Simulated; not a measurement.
# Formation energy of Ru_Mg in MgO

Ru on a Mg site (Ru_Mg) in MgO (Fm3̄m), in a supercell of 54 atoms. The total energies were computed with r²SCAN. Formation energies are given with chemical potentials of the pure elements. For Mg that is the Mg-rich limit. Other conditions shift all charge states alike, by an amount that depends on the compounds of Ru too. Each straight piece belongs to one charge state, whose charge is the slope; dots mark the transition levels.

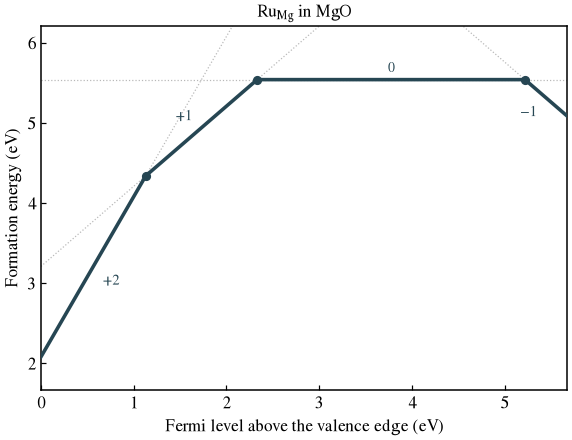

**Where is the level ε(+2/+1)?** 1.13 eV above the valence edge, which is 4.55 eV below the conduction edge.

**Does it act as a donor or an acceptor when the Fermi level is in the middle of the gap?** Neither: it is neutral there.

Charge states from +2 to −1 were run. The corrections for finite cell size reach 1.77 eV. The gap is 5.68 eV in r²SCAN, as a rule still less than the measured one. Ru is taken from the pure element. If one of its compounds is more stable under these conditions, the defect costs more, by the same amount in every charge state.

Wall times in the study that this comes from, which may hold more runs than are used here, all on 4 threads of Arm Neoverse V2, shared host:

| run | level | formula | atoms | charge | k-mesh | cutoff | runs | wall time |
| --- | --- | --- | --- | --- | --- | --- | --- | --- |
| relaxation of atoms | r2SCAN, spin-polarised | Mg26RuO27 | 54 | -1 to +2 | 1×1×1 | 500 eV | 9 | 1.7 to 6.4 min each |
| relaxation of atoms | r2SCAN | Mg26RuO27 | 54 | 0 to +2 | 1×1×1 | 500 eV | 2 | 62 s to 1.7 min each |
| SCF and bands | r2SCAN | MgO | 2 | 0 | 3×3×3 to 6×6×6 | 500 eV | 2 | 0.74 to 0.88 s each |
| SCF and fields at the nuclei, from a saved state | r2SCAN, spin-polarised | Mg26RuO27 | 54 | -1 to +2 | 2×2×2 | 500 eV | 9 | 1.9 to 3.2 min each |
| SCF, from a saved state | r2SCAN | Mg26RuO27 | 54 | 0 to +2 | 2×2×2 | 500 eV | 10 | 51 to 64 s each |
| place-levels (post-processing) | r2SCAN | Mg26RuO27 | 54 | 0 | – | – | 1 | 1 s |

Each time is that of one step. Some steps read the files of earlier runs, which need not all be listed here.
